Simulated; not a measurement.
# How much light does one layer of MoSeS absorb?

A sheet of MoSeS, a = 3.251 Å in the plane. Its cell was built from a single layer of WSeS, with all W replaced by Mo. The response was computed with r²SCAN, from independent transitions between the bands, on a mesh of 18 × 18 × 1 k-points, with Gaussian lines of 0.08 eV full width, widened afterwards by a Gaussian of 0.20 eV. The curve is for a free sheet in a vacuum, with light falling on it at a right angle.

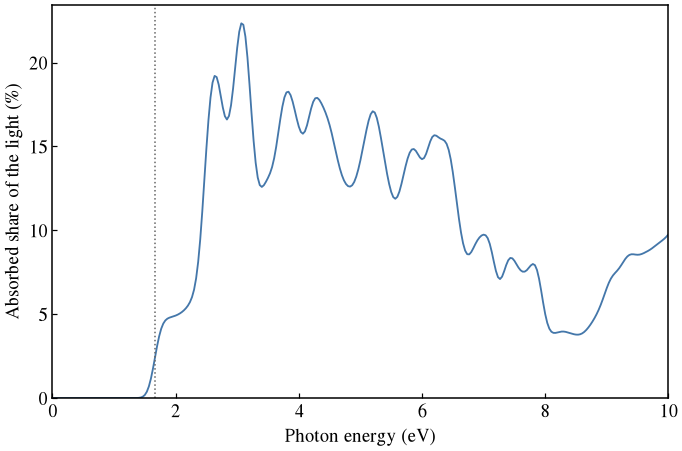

The dotted line marks the smallest vertical gap on the mesh, 1.66 eV. In the range drawn absorption is strongest at 3.1 eV, where the sheet takes up 22.3 % of the light. The first maximum lies at 2.6 eV with 19.2 %.

The attraction between electron and hole, which binds excitons especially strongly in sheets, is left out. Local fields are left out too. r²SCAN as a rule gives too small a gap, which the missing attraction, strong in sheets, offsets in part. Whether the sheet is stable in this form isn't tested.

Measured cost: 52 s on 4 threads of Intel Xeon 6975P-C (Granite Rapids), shared host (SCF and optical response, r2SCAN, MoSeS, 3 atoms, k-mesh 9×9×1, cutoff 500 eV, dense mesh 18×18×1).
